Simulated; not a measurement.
## The substitutional impurity Sn_Ga in GaN (P6_3mc) at charge +1

One charge state (+1) of a substitutional impurity in GaN (P6_3mc), run in a cell of 72 host atoms with 1 Ga taken out and 1 Sn put in.

Main program and level: unnamed code; plane-wave PAW DFT, r2SCAN; relaxation and single points of a defect supercell at fixed charge in a uniform background.

### 1. Starting point

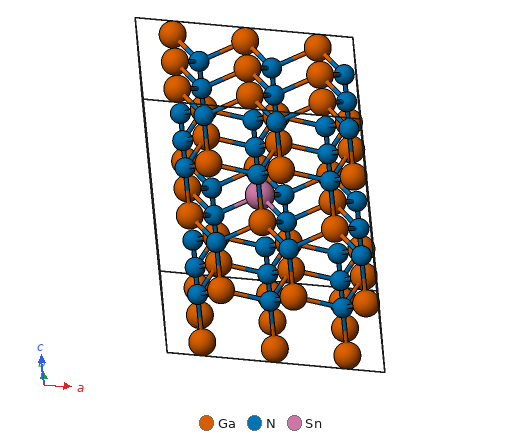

The starting structure, seen slightly off an axis (gallium orange, nitrogen blue, tin pink). Some periodic images of atoms are drawn too.

The cell holds 72 atoms: 35 Ga, 36 N and 1 Sn. Its edges and angles: a = 9.550 Å, b = 9.550 Å, c = 10.368 Å, α = 90.0°, β = 90.0°, γ = 120.0°. It derives from GaN (space group P6_3mc). Nearest the centre at fractional (0.444, 0.556, 0.500): Sn34 at 0.00 Å, N11 at 1.95 Å, N43 at 1.95 Å, N35 at 1.95 Å, N40 at 1.95 Å, Ga9 at 3.18 Å, Ga13 at 3.18 Å, Ga41 at 3.18 Å. The cell carries charge +1.

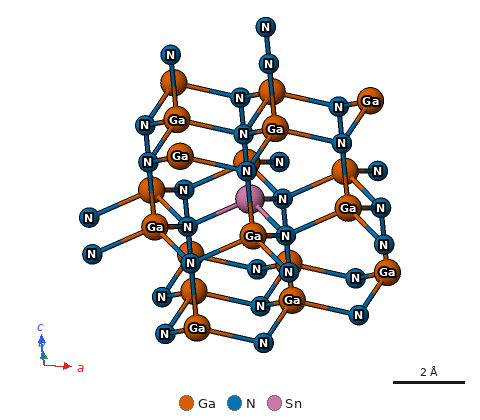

The atoms within 5 Å of the centre.

Coordinates:

```xyz
72
Lattice="9.5498 0.0000 0.0000 -4.7749 8.2704 0.0000 0.0000 0.0000 10.3677" Properties=species:S:1:pos:R:3 pbc="T T T"
Ga    1.5916    0.9189    2.5873
Ga    0.0000    1.8379    5.1792
N     1.5916    0.9189    4.5405
N     0.0000    1.8379    1.9486
Ga    1.5916    0.9189    7.7711
Ga    0.0000    1.8379   10.3630
N     1.5916    0.9189    9.7243
N     0.0000    1.8379    7.1324
Ga    0.0000    3.6757    2.5873
Ga   -1.5916    4.5947    5.1792
N     0.0000    3.6757    4.5405
N    -1.5916    4.5947    1.9486
Ga    0.0000    3.6757    7.7711
Ga   -1.5916    4.5947   10.3630
N     0.0000    3.6757    9.7243
N    -1.5916    4.5947    7.1324
Ga   -1.5916    6.4325    2.5873
Ga   -3.1833    7.3515    5.1792
N    -1.5916    6.4325    4.5405
N    -3.1833    7.3515    1.9486
Ga   -1.5916    6.4325    7.7711
Ga   -3.1833    7.3515   10.3630
N    -1.5916    6.4325    9.7243
N    -3.1833    7.3515    7.1324
Ga    4.7749    0.9189    2.5873
Ga    3.1833    1.8379    5.1792
N     4.7749    0.9189    4.5405
N     3.1833    1.8379    1.9486
Ga    4.7749    0.9189    7.7711
Ga    3.1833    1.8379   10.3630
N     4.7749    0.9189    9.7243
N     3.1833    1.8379    7.1324
Ga    3.1833    3.6757    2.5873
Sn    1.5916    4.5947    5.1792
N     3.1833    3.6757    4.5405
N     1.5916    4.5947    1.9486
Ga    3.1833    3.6757    7.7711
Ga    1.5916    4.5947   10.3630
N     3.1833    3.6757    9.7243
N     1.5916    4.5947    7.1324
Ga    1.5916    6.4325    2.5873
Ga    0.0000    7.3515    5.1792
N     1.5916    6.4325    4.5405
N     0.0000    7.3515    1.9486
Ga    1.5916    6.4325    7.7711
Ga    0.0000    7.3515   10.3630
N     1.5916    6.4325    9.7243
N     0.0000    7.3515    7.1324
Ga    7.9582    0.9189    2.5873
Ga    6.3665    1.8379    5.1792
N     7.9582    0.9189    4.5405
N     6.3665    1.8379    1.9486
Ga    7.9582    0.9189    7.7711
Ga    6.3665    1.8379   10.3630
N     7.9582    0.9189    9.7243
N     6.3665    1.8379    7.1324
Ga    6.3665    3.6757    2.5873
Ga    4.7749    4.5947    5.1792
N     6.3665    3.6757    4.5405
N     4.7749    4.5947    1.9486
Ga    6.3665    3.6757    7.7711
Ga    4.7749    4.5947   10.3630
N     6.3665    3.6757    9.7243
N     4.7749    4.5947    7.1324
Ga    4.7749    6.4325    2.5873
Ga    3.1833    7.3515    5.1792
N     4.7749    6.4325    4.5405
N     3.1833    7.3515    1.9486
Ga    4.7749    6.4325    7.7711
Ga    3.1833    7.3515   10.3630
N     4.7749    6.4325    9.7243
N     3.1833    7.3515    7.1324
```

The host's dielectric constants go in as inputs: (5.83, 5.83, 6.02) for the electrons alone, (10.10, 10.10, 11.19) with the ions, computed on the host (DFPT, PBEsol, on the r2SCAN cell), and a cell off the functional's own equilibrium shifts the ionic part.

The cell's shortest repeat is 9.5 Å.

### 2. Geometry, r2SCAN

Each atom starts 0.05 Å or so off its site in a random direction: a symmetric start keeps its symmetry, and would miss off-centre moves and Jahn–Teller distortions. Forces are taken at one point at (¼, ¼, ¼). The cell holds 1 electron fewer than the neutral one, with a uniform background that keeps it neutral on the whole.

File qp1.relax/input.yaml:

```yaml
crystal:
  lattice:
    - [3.18327254, 0.0, 0.0]
    - [-1.59163627, 2.75679489, 0.0]
    - [0.0, 0.0, 5.18383161]
  atoms:
    - { symbol: Ga, position: [0.66666667, 0.33333333, 0.49910624] }
    - { symbol: Ga, position: [0.33333333, 0.66666667, 0.99910624] }
    - { symbol: "N", position: [0.66666667, 0.33333333, 0.87589376] }
    - { symbol: "N", position: [0.33333333, 0.66666667, 0.37589376] }
  supercell: [3, 3, 2]
  defects: [{ substitution: { at: 33, symbol: Sn } }]
total_charge: 1
basis:
  ecutwfc: 500
  xc_grid: 2
hamiltonian:
  xc: r2scan
  pseudopotentials: { kind: paw, paw: { folder: soft_1 } }
kpoints:
  mp_grid: { grid: [1, 1, 1], shift: [0.25, 0.25, 0.25] }
scf:
  occupations: { method: fixed }
  max_iter: 80
output:
  forces: true
  charged_corrections: { epsilon: [5.83, 5.83, 6.02], static_epsilon: [10.1, 10.1, 11.19] }
relax:
  f_tol: 0.02
  max_steps: 80
  random_displacement: { amplitude: 0.05, seed: 2944 }
checkpoint:
  write: "../qp1.relax.run"
  compress: false
  write_wavefunctions: true
  write_every: 100000
```

The run is started by

```console
dft run input.yaml --threads 8 --pin off --max-ram 15073MiB --backend cpu --events-out ev --progress --plain --runs-dir out
```

Numbers of over 12 decimals in the logs are rounded to 6 here.

The program printed:

```text
[... repeated set-up lines and file paths are left out, and long positions are rounded to six places ...]
Engine: dft, aarch64-unknown-linux-gnu
Pseudopotentials: kind: paw
Pseudopotential: Ga, paw, valence charge 13, recommended cutoff 500 eV (meta_gga), soft_1/Ga.paw
Pseudopotential: N, paw, valence charge 5, recommended cutoff 500 eV (meta_gga), soft_1/N.paw
Pseudopotential: Sn, paw, valence charge 14, recommended cutoff 500 eV (meta_gga), soft_1/Sn.paw
Functional definition: r2SCAN
  parameter k0 = 0.174
  parameter k1 = 0.065
  parameter a1 = 4.9479
  exchange = r2scan_x(k0 = k0, k1 = k1, a1 = a1)
  correlation = r2scan_c
Crystal: 72 atoms, lattice volume = 818.845 Å³
Basis set: ecut = 500 eV, 20899 PW (Γ), exchange–correlation on 144×144×160 points (8 copies of the dense FFT grid, shifted against one another)
Bands: 396, of which v1, the nominal top of the filled ones, is band 324 counted from 1 (323 counted from 0)
Symmetry: 1 space group operations
k-points: 1
Non-local potential: Ga, projectors of the file, l = 0: 2, l = 1: 2, l = 2: 3, l = 3: 1
Non-local potential: N, projectors of the file, l = 0: 2, l = 1: 2, l = 2: 1
Non-local potential: Sn, projectors of the file, l = 0: 2, l = 1: 2, l = 2: 2, l = 3: 1
PAW form: soft (Blöchl's): semilocal exchange-correlation on the pseudo side does not see the compensation charge
PAW frozen core: Ga, regenerated for the run's functional (the file was generated under x = pbe(κ = 0.804, μ = 0.219515), c = pbe(β = 0.066725))
PAW frozen core: N, regenerated for the run's functional (the file was generated under x = pbe(κ = 0.804, μ = 0.219515), c = pbe(β = 0.066725))
PAW frozen core: Sn, regenerated for the run's functional (the file was generated under x = pbe(κ = 0.804, μ = 0.219515), c = pbe(β = 0.066725))
PAW one-centre angular grid: Ga, 590 points (default); XC on 160 Gauss nodes
PAW one-centre angular grid: N, 302 points (default); XC on 160 Gauss nodes
PAW one-centre angular grid: Sn, 590 points (default); XC on 160 Gauss nodes
Initial density: superposition of atomic densities (chi_scale 0.1, normalization cell, long waves kept (reshape's long-wave potential 0.07 eV rms))
Initial wavefunctions: pseudopotential atomic-orbital guess
Functional: x = r2scan, c = r2scan; τ floored in thin density (d = 2e-4 eV/Å³)
SCF iter   1: F=—  HF=-152626.817467 eV  |F-HF|=—  |Δ(HF+E_count)|=         —  Δρ=1.20e-1  dr2=9.45e1  dr2_τ=1.04e1  ethr=3.10e-3  ⟨swp⟩=5.0  Hψ=1034  notcnv=0  defer=68
preconditioner: auto → Resta (q_TF=auto, 2.624 Å⁻¹)  ε∞=4.3  [insulator: Δε(μ)=4.439 eV  Ē_g=18.114 eV  n_scr=236 (ndim 8)  ℏωp=33.0 eV  f_vac=0.000  ε∞_Penn≈4.3]
SCF iter   2: F=—  HF=-152605.970080 eV  |F-HF|=—  |Δ(HF+E_count)|=    2.08e1  Δρ=5.27e-2  dr2=1.31e1  dr2_τ=1.37e0  ethr=3.10e-3  ⟨swp⟩=3.0  Hψ=759  notcnv=0  defer=70
SCF iter   3: F=—  HF=-152606.972699 eV  |F-HF|=—  |Δ(HF+E_count)|=    1.00e0  Δρ=1.81e-2  dr2=2.12e0  dr2_τ=1.41e-1  ethr=2.01e-3  ⟨swp⟩=2.0  Hψ=333  notcnv=0  defer=69
SCF iter   4: F=—  HF=-152606.842597 eV  |F-HF|=—  |Δ(HF+E_count)|=   1.30e-1  Δρ=3.92e-3  dr2=7.98e-2  dr2_τ=3.97e-3  ethr=3.27e-4  ⟨swp⟩=2.0  Hψ=512  notcnv=0  defer=70
SCF iter   5: F=—  HF=-152606.894332 eV  |F-HF|=—  |Δ(HF+E_count)|=   5.17e-2  Δρ=1.49e-3  dr2=1.79e-2  dr2_τ=1.46e-3  ethr=1.23e-5  ⟨swp⟩=3.0  Hψ=658  notcnv=0  defer=70
SCF iter   6: F=—  HF=-152606.886303 eV  |F-HF|=—  |Δ(HF+E_count)|=   8.03e-3  Δρ=3.65e-4  dr2=1.21e-3  dr2_τ=3.98e-5  ethr=2.76e-6  ⟨swp⟩=2.0  Hψ=647  notcnv=0  defer=70
SCF iter   7: F=—  HF=-152606.887004 eV  |F-HF|=—  |Δ(HF+E_count)|=   7.01e-4  Δρ=1.16e-4  dr2=8.77e-5  dr2_τ=6.97e-6  ethr=1.87e-7  ⟨swp⟩=2.0  Hψ=713  notcnv=0  defer=70
SCF iter   8: F=—  HF=-152606.887063 eV  |F-HF|=—  |Δ(HF+E_count)|=   5.86e-5  Δρ=6.03e-5  dr2=3.01e-5  dr2_τ=3.04e-6  ethr=1.54e-9  ⟨swp⟩=4.0  Hψ=1362  notcnv=0
SCF iter   9: F=-152606.887061 eV  HF=-152606.887062 eV  |F-HF|=1.42e-6  |Δ(HF+E_count)|=   9.00e-7  Δρ=1.87e-5  dr2=2.73e-6  dr2_τ=3.41e-7  ethr=1.54e-9  ⟨swp⟩=3.0  Hψ=1411  notcnv=0
SCF 1 converged in 9 iterations: F = -152606.887061 eV  dr2 = 2.73e-6
  greatest PAW one-centre occupation: 0.994 electrons in one spin orbital (limit 2), on the Ga atom at site 32 (counted from 0), in its partial waves of l = 2
relax step   1: F+E_penalty+E_count = -152606.88706074 eV  Δ(F+E_penalty+E_count) = +0.000e0 eV  max|allowed force component| = 3.412e0 eV/Å  Δτ_max = 0.0000 Å  (9 SCF iters, dr2 threshold 1.00e-5 eV, accepted)
[... the SCF cycles and remarks between the steps are left out from here to the last step ...]
relax step   2: F+E_penalty+E_count = -152609.00450152 eV  Δ(F+E_penalty+E_count) = -2.117e0 eV  max|allowed force component| = 9.264e-1 eV/Å  Δτ_max = 0.1148 Å  (6 SCF iters, dr2 threshold 1.00e-4 eV, accepted)
relax step   3: F+E_penalty+E_count = -152609.44891191 eV  Δ(F+E_penalty+E_count) = -4.444e-1 eV  max|allowed force component| = 7.753e-2 eV/Å  Δτ_max = 0.0509 Å  (6 SCF iters, dr2 threshold 5.36e-5 eV, accepted)
SCF iter   1: F=—  HF=-152609.448786 eV  |F-HF|=—  |Δ(HF+E_count)|=         —  Δρ=8.48e-4  dr2=2.27e-3  dr2_τ=5.89e-3  ethr=5.25e-6  ⟨swp⟩=5.0  Hψ=892  notcnv=0  defer=70
SCF iter   2: F=—  HF=-152609.450506 eV  |F-HF|=—  |Δ(HF+E_count)|=   1.72e-3  Δρ=4.37e-4  dr2=5.75e-4  dr2_τ=9.95e-6  ethr=3.50e-7  ⟨swp⟩=2.0  Hψ=757  notcnv=0  defer=70
SCF iter   3: F=—  HF=-152609.450516 eV  |F-HF|=—  |Δ(HF+E_count)|=   9.98e-6  Δρ=7.10e-5  dr2=4.65e-5  dr2_τ=4.50e-6  ethr=8.88e-8  ⟨swp⟩=2.0  Hψ=649  notcnv=0  defer=66
SCF iter   4: F=—  HF=-152609.451038 eV  |F-HF|=—  |Δ(HF+E_count)|=   5.22e-4  Δρ=3.91e-5  dr2=1.07e-5  dr2_τ=1.62e-6  ethr=7.17e-9  ⟨swp⟩=2.0  Hψ=649  notcnv=0  defer=66
SCF iter   5: F=—  HF=-152609.451038 eV  |F-HF|=—  |Δ(HF+E_count)|=   7.00e-7  Δρ=1.24e-5  dr2=1.18e-6  dr2_τ=3.36e-8  ethr=1.66e-9  ⟨swp⟩=2.0  Hψ=649  notcnv=0  defer=66
SCF iter   6: F=—  HF=-152609.451038 eV  |F-HF|=—  |Δ(HF+E_count)|=   2.57e-7  Δρ=4.86e-6  dr2=1.52e-7  dr2_τ=2.01e-8  ethr=1.83e-10  ⟨swp⟩=2.0  Hψ=653  notcnv=0  defer=66
SCF iter   7: F=-152609.451038 eV  HF=-152609.451038 eV  |F-HF|=1.08e-8  |Δ(HF+E_count)|=   6.31e-8  Δρ=1.62e-6  dr2=1.87e-8  dr2_τ=1.24e-9  ethr=1.54e-11  ⟨swp⟩=4.0  Hψ=1279  notcnv=0
SCF 4 converged in 7 iterations: F = -152609.451038 eV  dr2 = 1.87e-8
relax step   4: F+E_penalty+E_count = -152609.45103779 eV  Δ(F+E_penalty+E_count) = -2.126e-3 eV  max|allowed force component| = 1.815e-2 eV/Å  Δτ_max = 0.0075 Å  (7 SCF iters, accepted)
NSCF: frozen V_eff on 1 k-points
the band table was solved once a step of the walk had ended and its energy, with any forces and stress, was formed, with the checks that follow a solve (1543 applications of the Hamiltonian). They found nothing against the state; [...]
iter 1 solved again at ethr=2.89e-12 eV; its pass at ethr=3.10e-3 eV (dr2=1.87e-8 eV) is discarded
SCF iter   1: F=—  HF=-152609.451038 eV  |F-HF|=—  |Δ(HF+E_count)|=         —  Δρ=1.62e-6  dr2=1.87e-8  dr2_τ=1.24e-9  ethr=2.89e-12  ⟨swp⟩=2.0  Hψ=1376  notcnv=0
SCF iter   2: F=-152609.451038 eV  HF=-152609.451038 eV  |F-HF|=5.47e-9  |Δ(HF+E_count)|=   1.08e-8  Δρ=1.02e-6  dr2=7.16e-9  dr2_τ=2.00e-10  ethr=2.89e-12  ⟨swp⟩=3.0  Hψ=1037  notcnv=0
SCF 5 converged in 2 iterations: F = -152609.451038 eV  dr2 = 7.16e-9
NSCF: frozen V_eff on 1 k-points
the band table was solved once a step of the walk had ended and its energy, with any forces and stress, was formed, with the checks that follow a solve (1128 applications of the Hamiltonian). They found nothing against the state; [...]
SCF converged after 2 iterations
Free energy (F): -152609.451038 eV
Harris-Foulkes:  -152609.451038 eV  (|F-HF|=5.47e-9)
Internal energy: -152609.451038 eV  (E = F + TS)
E sigma→0 (E₀):  -152609.451038 eV
Fermi energy:    9.316380 eV
--- Per-component energies (eV) ---
  E_band       = -508.090247
  E_kinetic    = 8707.742514
  E_local      = -50461.508428  (includes V_loc(G=0)·N_el)
  E_nonlocal   = -1675.519386
  E_hartree    = 31945.030574
  E_xc         = -4222.346914
  E_vxc        = -5058.866436  (∫ρ·V_xc dr)
  E_paw        = -79478.935708  (= ΣΔE_a)
  E_vpaw       = -16186.279039  (= ΣTr[D̂ρ^β])
  E_aug_tail   = 0.000949  (compensation charges beyond the density's cutoff)
  E_vtau       = 276.278806  (kinetic-family band-sum trace: ∫τ·v_τ [+ j·A + Jᵃ·Aᵃ] dr)
  E_ewald      = -57400.728342
  E_core_change = -23.186299  (= ΣΔE_core)
  E_smearing   = -0.000000  (= −TS)
  E_closure    = -0.000000  (closes the sum)
  E_deformation_potential = 18.264810  (in the stress; not in F)
  Σ components = -152609.451038   (vs F -152609.451038, Δ=0.00e0)
--- Forces (eV/Å), atoms counted from 1 ---
  atom   1  Ga     0.00033284     0.00103333    -0.00404723
  atom   2  Ga     0.01414587     0.00942769    -0.00047914
  [... 6 atoms left out ...]
  atom   9  Ga    -0.00925039    -0.00314235    -0.00855883
  [... 1 atom left out ...]
  atom  11  N     -0.00226676    -0.00350414    -0.00278874
  [... 1 atom left out ...]
  atom  13  Ga     0.01037458     0.01474605    -0.00807730
  [... 19 atoms left out ...]
  atom  33  Ga     0.00809878    -0.00605099    -0.00175701
  atom  34  Sn     0.00414595     0.00229324    -0.00869818
  atom  35  N      0.00159496     0.00018137    -0.00001825
  [... 4 atoms left out ...]
  atom  40  N     -0.00171309     0.00061977     0.01063306
  atom  41  Ga    -0.00253939     0.00716170    -0.00544541
  [... 1 atom left out ...]
  atom  43  N      0.00190910    -0.00014546    -0.00192213
  [... 1 atom left out ...]
  atom  45  Ga    -0.00307116    -0.01200955    -0.00655407
  [... 27 atoms left out ...]
  max |Σ_I F_I| component: 5.81e-3 eV/Å
--- Charged-cell corrections in eV (Makov–Payne, q = +1.000 e, ε = [10.100, 10.100, 11.190]) ---
  F (periodic)     = -152609.451038  (uncorrected; the corrections below are reported, never added to it)
  E_corr1          = +0.209877  (monopole, q²α_M/2ε̄L, of the cell on which ε is isotropic)
  F Makov-Payne    = -152609.241161  (F + E_corr1; no measured alignment; for a localised charge, not one spread in a band: unchecked)
  no potential alignment in this run, which stands beside a crystal: run the host's input off dft write-host-input, and read the two finished runs by dft place-levels (neither reads a slab, a wire or a sheet, whose cell leaves a vacuum)
--- Band table (eV) ---
  k-point 0: bands = ["-12.0560", "-12.0530", "-12.0456", "-11.8012", [... 388 left out ...] "18.6848", "18.7289", "18.8141", "19.0168"]
--- Relaxed structure (4 steps of the walk, 4 accepted, 0 SCFs on fresh bases) ---
  F+E_penalty+E_count = -152609.45103779 eV   max|allowed force component| = 1.815e-2 eV/Å
  atoms:
    - { symbol: Ga, position: [0.222731, 0.110642, 0.248888] }
    - { symbol: Ga, position: [0.107385, 0.217624, 0.500066] }
    [... 6 atoms left out ...]
    - { symbol: Ga, position: [0.219732, 0.442723, 0.244227] }
    [... 1 atom left out ...]
    - { symbol: N, position: [0.211465, 0.438953, 0.434430] }
    [... 1 atom left out ...]
    - { symbol: Ga, position: [0.218428, 0.442056, 0.753350] }
    [... 19 atoms left out ...]
    - { symbol: Ga, position: [0.557862, 0.442899, 0.244232] }
    - { symbol: Sn, position: [0.444607, 0.556103, 0.498573] }
    - { symbol: N, position: [0.561092, 0.439612, 0.434440] }
    [... 4 atoms left out ...]
    - { symbol: N, position: [0.445143, 0.555544, 0.696420] }
    - { symbol: Ga, position: [0.558006, 0.781008, 0.244202] }
    [... 1 atom left out ...]
    - { symbol: N, position: [0.561760, 0.789255, 0.434413] }
    [... 1 atom left out ...]
    - { symbol: Ga, position: [0.558630, 0.782273, 0.753326] }
    [... 27 atoms left out ...]
```

It took 84 s on 8 threads of Arm Neoverse V1, shared host; peak memory 2.9 GiB.

Relaxation path:

```tsv
step	energy less that of the first step (eV)	largest force component (eV/Å)
1	0.0000	3.4124
2	-2.1174	0.9264
3	-2.5619	0.0775
4	-2.5640	0.0182
```

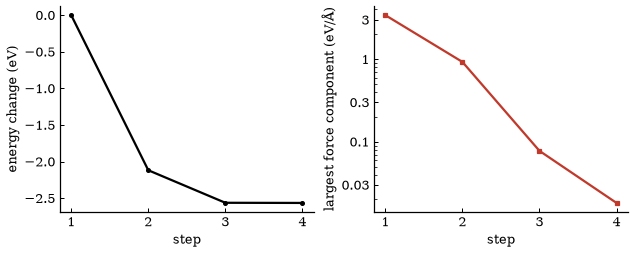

Energy and largest force along the relaxation.

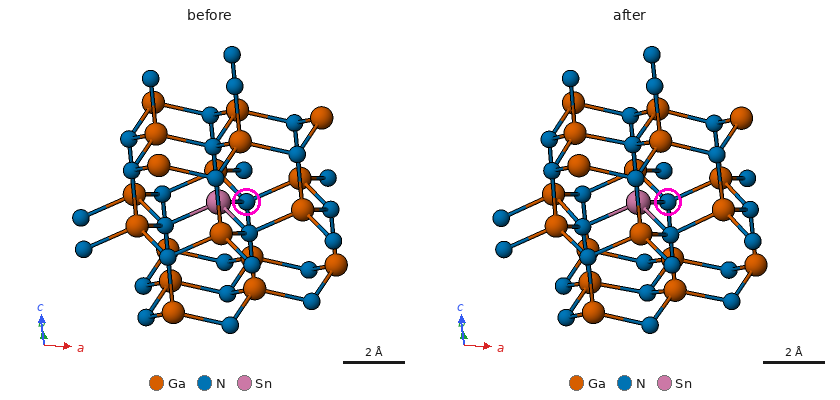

Before and after: the atoms that start within 5 Å of the centre. N43, which moves most, is ringed if it is among them.

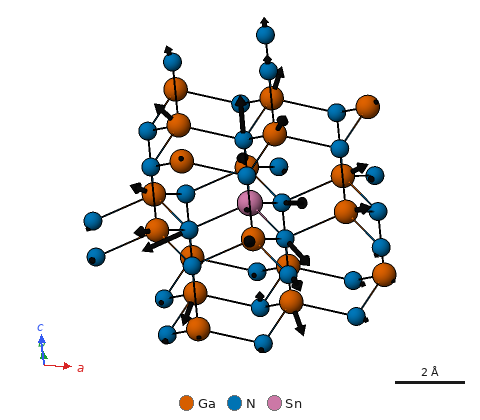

Displacements in the relaxation from the typed sites near the centre, exaggerated, the mean shift taken out; the longest in the cell stands for 0.10 Å.

The atoms that moved most (Å, from the sites as typed, ahead of the random displacement, the mean shift of all atoms taken out):

```tsv
atom	dx	dy	dz	length
N43	0.000	0.093	-0.034	0.099
N11	-0.081	-0.047	-0.034	0.099
N40	0.003	-0.002	0.091	0.091
N35	0.072	-0.041	-0.033	0.089
Ga33	0.025	-0.014	-0.052	0.060
Ga41	0.004	0.025	-0.053	0.058
Ga9	-0.020	-0.016	-0.052	0.058
Ga37	0.035	-0.020	0.042	0.058
```

The largest force component ends at 0.0182 eV/Å, within the tolerance of 0.02 eV/Å. The energy fell by 2.56 eV, counted from the randomly displaced start.

Neighbours of Sn34 at the end:

```tsv
atom	distance (Å)
N35	2.038
N11	2.040
N43	2.040
N40	2.051
N36	3.199
Ga42	3.222
Ga10	3.223
Ga2	3.226
Ga26	3.227
Ga66	3.227
Ga58	3.227
Ga9	3.227
Ga41	3.227
Ga33	3.234
Ga45	3.236
Ga13	3.237
```

(Part 1 of 2 ends here.)

[Logs are printed without paths, hosts, clocks, repeated set-up lines and the standing remarks that a program may print on its own settings, such as how far it seeks lower states.]

[Hosts, paths, dates, database ids (printed as entryN), source tags and the programs' standing remarks are cut or masked in the printed files.]

[A defect's name tells the site on which it was built; relaxed atoms can leave that site.]

[For some hosts the program warned that the k-mesh of the response run may be too coarse for force constants and the static dielectric constant; such warnings are not shown here.]
